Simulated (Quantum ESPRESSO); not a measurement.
# GaSb (F-43m): phonons by linear response, part 3 of 5

Wanted: phonon bands, density of states and zone-centre response of GaSb (F-43m).

Quantum ESPRESSO 7.5; DFT LDA, scalar-relativistic, plane waves, PseudoDojo norm-conserving pseudopotentials.

So far, highest frequency (cm⁻¹): step 7 (interpolated phonon bands) 233.

The database entry behind the starting cell differs from later determinations by our own check (about 0.4 % long), so it need not match the best structure at ambient conditions.

**8. Sums over the zone**

Sums over the zone need many more wavevectors than were solved, so the interpolation is sampled on a dense mesh.

Input file matdyn.in:

```
&INPUT
  asr    = 'simple'
  flfrc  = 'x.fc'
  dos    = .true.
  fldos  = 'x.dos'
  nk1    = 13
  nk2    = 13
  nk3    = 13
  deltaE = 0.3
/
```

The run is started by

```console
matdyn.x -in matdyn.in > matdyn.out
```

The log of the run:

```text
[banner, memory and clock lines left out]
Program MATDYN v.7.5

 mass for atomic type   1 not given; uses mass from file x.fc
 mass for atomic type   2 not given; uses mass from file x.fc
```

Wall time 3.8 s (1 thread of Intel Xeon 6975P-C (Granite Rapids), shared host).

Numbers from this step:

```
share of modes beyond 3i cm⁻¹ on the dense interpolated mesh : 0
zero-point energy per atom                                   : 27.44 meV
heat capacity at 300 K                                       : 23.71 J/(mol atoms K)
vibrational entropy at 300 K                                 : 38.75 J/(mol atoms K)
```

The phonon density of states has structure finer than the step of the table below, so its rows give means over 10 cm⁻¹, whole bins alone (the curve runs from 0 to 232 cm⁻¹). Peaks (cm⁻¹: height): total 43.5: 0.0594, 148.5: 0.0570, 220.5: 0.429; Ga 220.5: 0.281; Sb 43.5: 0.0367, 148.5: 0.0519, 220.5: 0.148.

Tetrahedra. Phonon density of states against wavenumber; means over each step; values in 1/cm⁻¹/cell:

| wavenumber (cm⁻¹) | total | Ga | Sb |
| --- | --- | --- | --- |
| 10 | 0.00106 | 3.9e-4 | 6.8e-4 |
| 20 | 0.00542 | 0.00200 | 0.00342 |
| 30 | 0.0140 | 0.00523 | 0.00880 |
| 40 | 0.0381 | 0.0145 | 0.0236 |
| 50 | 0.0555 | 0.0216 | 0.0339 |
| 60 | 0.0330 | 0.0128 | 0.0202 |
| 70 | 0.0227 | 0.00846 | 0.0142 |
| 80 | 0.0248 | 0.00893 | 0.0159 |
| 90 | 0.0150 | 0.00522 | 0.00976 |
| 100 | 0.00429 | 0.00134 | 0.00295 |
| 110 | 0.00590 | 0.00174 | 0.00416 |
| 120 | 0.00825 | 0.00224 | 0.00601 |
| 130 | 0.0122 | 0.00288 | 0.00933 |
| 140 | 0.0230 | 0.00395 | 0.0191 |
| 150 | 0.0347 | 0.00315 | 0.0316 |
| 160 | 0.00190 | 5.4e-5 | 0.00184 |
| 170 | 0 | 0 | 0 |
| 180 | 0 | 0 | 0 |
| 190 | 0.0187 | 0.0169 | 0.00179 |
| 200 | 0.0360 | 0.0299 | 0.00608 |
| 210 | 0.0587 | 0.0379 | 0.0207 |
| 220 | 0.174 | 0.112 | 0.0615 |

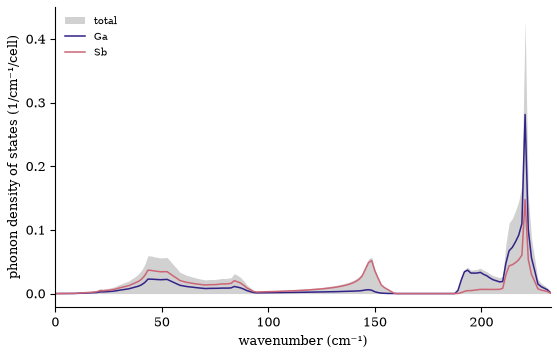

Phonon density of states, plotted against wavenumber.

Harmonic thermodynamic functions per atom, summed over the density of states scaled to three modes an atom; melting is ignored. Thermodynamic functions:

| T (K) | F_vib (meV/atom) | S (J/mol-atom/K) | C_V (J/mol-atom/K) |
| --- | --- | --- | --- |
| 0 | 27.44 | 0 | 0 |
| 50 | 26.17 | 6.553 | 9.18 |
| 100 | 20.42 | 15.54 | 16.92 |
| 200 | -3.37 | 29.39 | 22.31 |
| 300 | -38.96 | 38.75 | 23.71 |
| 400 | -82.86 | 45.65 | 24.23 |
| 500 | -133.1 | 51.09 | 24.48 |
| 600 | -188.4 | 55.57 | 24.62 |
| 700 | -248 | 59.37 | 24.71 |
| 800 | -311.3 | 62.67 | 24.76 |
| 900 | -377.8 | 65.59 | 24.8 |
| 1000 | -447.2 | 68.21 | 24.83 |

At 300 K the heat capacity has reached 95 % of the Dulong-Petit value.

**9. Zone-centre analysis**

A rigid shift of the crystal must cost nothing, but grids and finite bases break this; the acoustic sum rule is imposed before the matrix is diagonalised again. With Born charges the intensities follow, and the static dielectric tensor.

Input file dynmat.in:

```
&INPUT
  fildyn = 'x.dyn1'
  asr    = 'simple'
  fileig = 'dynmat.eig'
  lperm  = .true.
/
```

The run is started by

```console
dynmat.x -in dynmat.in > dynmat.out
```

The log of the run:

```text
[banner, memory and clock lines left out]
Program DYNMAT v.7.5

     Reading Dynamical Matrix from file x.dyn1
     ...Force constants read
     ...epsilon and Z* read
     A direction for q was not specified:TO-LO splitting will be absent

     Polarizability (A^3 units)
     multiply by 0.142569 for Clausius-Mossotti correction
        79.361488   -0.000000   -0.000000
        -0.000000   79.361488    0.000000
        -0.000000    0.000000   79.361488

     IR activities are in (D/A)^2/amu units

# mode   [cm-1]    [THz]      IR
    1     -0.00   -0.0000    0.0000
    2     -0.00   -0.0000    0.0000
    3      0.00    0.0000    0.0000
    4    226.40    6.7873    1.4147
    5    226.40    6.7873    1.4147
    6    226.40    6.7873    1.4147

Electronic dielectric permittivity tensor (relative, adimensional)
        19.042384   -0.000000   -0.000000
        -0.000000   19.042384    0.000000
        -0.000000    0.000000   19.042384

 ... with zone-center polar mode contributions
        20.107325   -0.000000   -0.000000
        -0.000000   20.107325   -0.000000
        -0.000000   -0.000000   20.107325
```

The job ended after 0.62 s (1 thread).

Read from the output:

| Property | Result |
| --- | --- |
| mean static dielectric constant | 20.11 |

Unit eigenvectors of the mass-weighted matrix after the sum rule; no LO-TO term. Modes at Γ, with each element's share of the kinetic energy:

| mode | frequency (cm⁻¹) | symmetry | Ga % | Sb % |
| --- | --- | --- | --- | --- |
| 1 | 0.0 | acoustic | 36 | 64 |
| 2 | 0.0 | acoustic | 36 | 64 |
| 3 | 0.0 | acoustic | 36 | 64 |
| 4 | 226.4 | T2 | 64 | 36 |
| 5 | 226.4 | T2 | 64 | 36 |
| 6 | 226.4 | T2 | 64 | 36 |

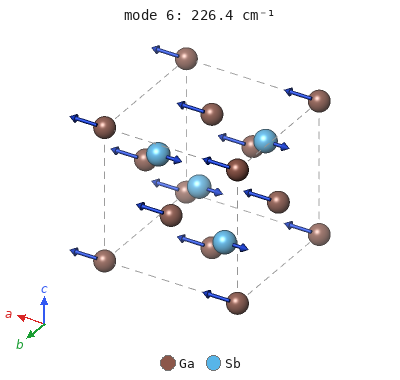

Displacement patterns of mode 6 at Γ; arrows are exaggerated. Some periodic images of atoms are drawn too.

Degenerate modes summed, no LO-TO term. Lines of the infrared spectrum (strongest = 100):

| position (cm⁻¹) | lines merged | label | IR intensity, relative |
| --- | --- | --- | --- |
| 226 | 3 | T2 | 100 |

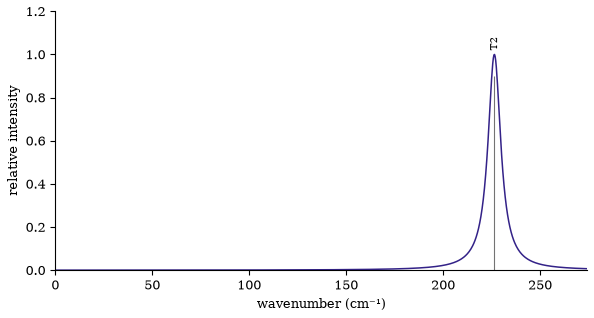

The infrared spectrum, broadened with Lorentzians of width 8 cm⁻¹; bars mark the lines.

Static dielectric tensor (ions relaxed, fixed cell):

```
20.11  0.00  0.00
 0.00 20.11  0.00
 0.00  0.00 20.11
```

The rule moves no optical mode by more than 0.1 cm⁻¹.

**10. Sum rules set otherwise (asr crystal)**

The rule can be imposed in more than one way; the choices should agree where the raw error is small.

Input file dynmat.in:

```
&INPUT
  fildyn = 'x.dyn1'
  asr    = 'crystal'
  fileig = 'dynmat.eig'
  lperm  = .true.
/
```

The run is started by

```console
dynmat.x -in dynmat.in > dynmat.out
```

The log of the run:

```text
[banner, memory and clock lines left out]
Program DYNMAT v.7.5

     Reading Dynamical Matrix from file x.dyn1
     ...Force constants read
     ...epsilon and Z* read
     Acoustic Sum Rule: || Z*(ASR) - Z*(orig)|| =    2.039193E-02
     Acoustic Sum Rule: ||dyn(ASR) - dyn(orig)||=    1.190392E-04
     A direction for q was not specified:TO-LO splitting will be absent

     Polarizability (A^3 units)
     multiply by 0.142569 for Clausius-Mossotti correction
        79.361488   -0.000000   -0.000000
        -0.000000   79.361488    0.000000
        -0.000000    0.000000   79.361488

     IR activities are in (D/A)^2/amu units

# mode   [cm-1]    [THz]      IR
    1     -0.00   -0.0000    0.0000
    2     -0.00   -0.0000    0.0000
    3     -0.00   -0.0000    0.0000
    4    226.39    6.7871    1.4147
    5    226.39    6.7871    1.4147
    6    226.39    6.7871    1.4147

Electronic dielectric permittivity tensor (relative, adimensional)
        19.042384   -0.000000   -0.000000
        -0.000000   19.042384    0.000000
        -0.000000    0.000000   19.042384

 ... with zone-center polar mode contributions
        20.107394    0.000000    0.000000
         0.000000   20.107394    0.000000
         0.000000    0.000000   20.107394
```

Wall time 0.61 s (1 thread).

Zone-centre frequencies as printed; negative means imaginary. Modes:

| mode | frequency (cm⁻¹) |
| --- | --- |
| 1 | 0 |
| 2 | 0 |
| 3 | 0 |
| 4 | 226.4 |
| 5 | 226.4 |
| 6 | 226.4 |

Against the first rule no mode moves by more than 0.1 cm⁻¹.

**11. Sum rules set otherwise (asr no)**

Without the rule the raw error of the acoustic modes shows.

Input file dynmat.in:

```
&INPUT
  fildyn = 'x.dyn1'
  asr    = 'no'
  fileig = 'dynmat.eig'
  lperm  = .true.
/
```

The run is started by

```console
dynmat.x -in dynmat.in > dynmat.out
```

The log of the run:

```text
[banner, memory and clock lines left out]
Program DYNMAT v.7.5

     Reading Dynamical Matrix from file x.dyn1
     ...Force constants read
     ...epsilon and Z* read
     A direction for q was not specified:TO-LO splitting will be absent

     Polarizability (A^3 units)
     multiply by 0.142569 for Clausius-Mossotti correction
        79.361488   -0.000000   -0.000000
        -0.000000   79.361488    0.000000
        -0.000000    0.000000   79.361488

     IR activities are in (D/A)^2/amu units

# mode   [cm-1]    [THz]      IR
    1     -1.75   -0.0525    0.0000
    2     -1.75   -0.0525    0.0000
    3     -1.75   -0.0525    0.0000
    4    226.38    6.7868    1.4108
    5    226.38    6.7868    1.4108
    6    226.38    6.7868    1.4108

Electronic dielectric permittivity tensor (relative, adimensional)
        19.042384   -0.000000   -0.000000
        -0.000000   19.042384    0.000000
        -0.000000    0.000000   19.042384

 ... with zone-center polar mode contributions
        20.104557    0.000000    0.000000
         0.000000   20.104557    0.000000
         0.000000    0.000000   20.104557
```

It took 0.61 s on 1 thread.

Numbers from this step:

* mean static dielectric constant: 20.10

Zone-centre frequencies as printed; negative means imaginary. Modes:

| mode | frequency (cm⁻¹) |
| --- | --- |
| 1 | -1.75 |
| 2 | -1.75 |
| 3 | -1.75 |
| 4 | 226.4 |
| 5 | 226.4 |
| 6 | 226.4 |

Against the first rule no mode moves by more than 1.8 cm⁻¹.

**12. The LO-TO splitting (1 0 0)**

A longitudinal polar mode sets up a macroscopic field that stiffens it; the term hangs on the direction from which q goes to zero.

Input file dynmat.in:

```
&INPUT
  fildyn = 'x.dyn1'
  asr    = 'simple'
  fileig = 'dynmat.eig'
  q(1)   = 1.0
  q(2)   = 0.0
  q(3)   = 0.0
/
```

The run is started by

```console
dynmat.x -in dynmat.in > dynmat.out
```

The log of the run:

```text
[banner, memory and clock lines left out]
Program DYNMAT v.7.5

     Reading Dynamical Matrix from file x.dyn1
     ...Force constants read
     ...epsilon and Z* read

     Polarizability (A^3 units)
     multiply by 0.142569 for Clausius-Mossotti correction
        79.361488   -0.000000   -0.000000
        -0.000000   79.361488    0.000000
        -0.000000    0.000000   79.361488

     IR activities are in (D/A)^2/amu units

# mode   [cm-1]    [THz]      IR
    1     -0.00   -0.0000    0.0000
    2     -0.00   -0.0000    0.0000
    3      0.00    0.0000    0.0000
    4    226.40    6.7873    1.4147
    5    226.40    6.7873    1.4147
    6    232.65    6.9745    1.4147
```

The job ended after 0.62 s (1 thread).

Numbers from this step:

* highest mode moved by the LO-TO term: 232.7 cm⁻¹

Zone-centre frequencies as printed; negative means imaginary. Modes:

| mode | frequency (cm⁻¹) |
| --- | --- |
| 1 | 0 |
| 2 | 0 |
| 3 | 0 |
| 4 | 226.4 |
| 5 | 226.4 |
| 6 | 232.7 |

The field moves one mode, from 226 to 233 cm⁻¹; the others stay.

**13. The dispersion under another sum rule (asr no)**

The sum rule corrects the force constants themselves, so it can shift branches at any wavevector, low ones most.

Input file matdyn.in:

```
&INPUT
  asr              = 'no'
  flfrc            = 'x.fc'
  flfrq            = 'x.freq'
  flvec            = 'x.modes'
  q_in_band_form   = .true.
  q_in_cryst_coord = .true.
/
8
  0.0000000   0.0000000   0.0000000   8  ! GAMMA
  0.0000000   0.5000000   0.5000000   8  ! X
  0.0000000   0.6250000   0.3750000   1  ! U
 -0.3750000   0.3750000   0.0000000   8  ! K
  0.0000000   0.0000000   0.0000000   8  ! GAMMA
  0.0000000   0.5000000   0.0000000   8  ! L
 -0.2500000   0.5000000   0.2500000   8  ! W
  0.0000000   0.5000000   0.5000000   1  ! X
```

The run is started by

```console
matdyn.x -in matdyn.in > matdyn.out
```

The log of the run:

```text
[banner, memory and clock lines left out]
Program MATDYN v.7.5

 mass for atomic type   1 not given; uses mass from file x.fc
 mass for atomic type   2 not given; uses mass from file x.fc
```

Wall time 0.63 s (1 thread).

Numbers from this step:

```
lowest frequency on the path : -1.751 cm⁻¹
```

At the labelled points the branches move by no more than 1.9 cm⁻¹.

**14. Ground state, volume × 0.97**

Bonds stiffen under compression, so frequencies follow the volume; the atoms are not relaxed anew.

Input file scf.in:

```
&CONTROL
  calculation = 'scf'
  prefix      = 'x'
  outdir      = './tmp'
  pseudo_dir  = './pseudo'
  tprnfor     = .true.
  tstress     = .true.
/
&SYSTEM
  ibrav       = 0
  nat         = 2
  ntyp        = 2
  ecutwfc     = 92.0
  occupations = 'fixed'
  nbnd        = 16
/
&ELECTRONS
  conv_thr         = 1.0d-12
  mixing_beta      = 0.7
  electron_maxstep = 100
/
ATOMIC_SPECIES
 Ga     69.7230  Ga.upf
 Sb    121.7600  Sb.upf
CELL_PARAMETERS angstrom
    -2.992878995    0.000000000    2.992878995
     0.000000000    2.992878995    2.992878995
    -2.992878995    2.992878995    0.000000000
ATOMIC_POSITIONS crystal
 Ga     0.000000000   0.000000000   0.000000000
 Sb     0.250000000   0.250000000   0.250000000
K_POINTS automatic
 8 8 8 1 1 1
```

The run is started by

```console
OMP_NUM_THREADS=1 mpirun -n 4 pw.x -nk 4 -in scf.in > scf.out
```

The log of the run:

```text
[banners, grids, parts of the stress and lines that vanish by symmetry left out]
[banner, memory and clock lines left out]
Program PWSCF v.7.5

[...]
kinetic-energy cutoff     =      92.0000  Ry
     charge density cutoff     =     368.0000  Ry
     scf convergence threshold =      1.0E-12
[...]
Exchange-correlation= SLA  PW   NOGX NOGC
                           (   1   4   0   0   0   0   0)
[...]
24 Sym. Ops. (no inversion) found
[...]
number of k points=    60
[...]
End of self-consistent calculation
[...]
highest occupied, lowest unoccupied level (ev):     8.8369    9.3762
!    total energy              =    -334.22552748 Ry
[...]
convergence has been achieved in  10 iterations
[...]
atom    1 type  1   force =    -0.00000000    0.00000000   -0.00000000
     atom    2 type  2   force =     0.00000000    0.00000000   -0.00000000
     Total force =     0.000000     Total SCF correction =     0.000000
[...]
total   stress  (Ry/bohr**3)                   (kbar)     P=       18.33
[...]
XML data file, charge density, pseudopotentials, collected wavefunctions
```

Wall time 14 s (4 MPI ranks); 56 s of CPU time.

Read from the output:

```yaml
volume_per_atom: 26.81 Å³
pressure: 1.833 GPa
gap_on_the_k_mesh: 0.5393 eV
```

[end of part 3 of 5]

[Host names and launcher messages were left out of these logs when they were recorded.]

[Logs are printed without paths, hosts, clocks, repeated set-up lines and the standing remarks that a program may print on its own settings, such as how far it seeks lower states.]

[Hosts, paths, dates, database ids (printed as entryN), source tags and the programs' standing remarks are cut or masked in the printed files.]
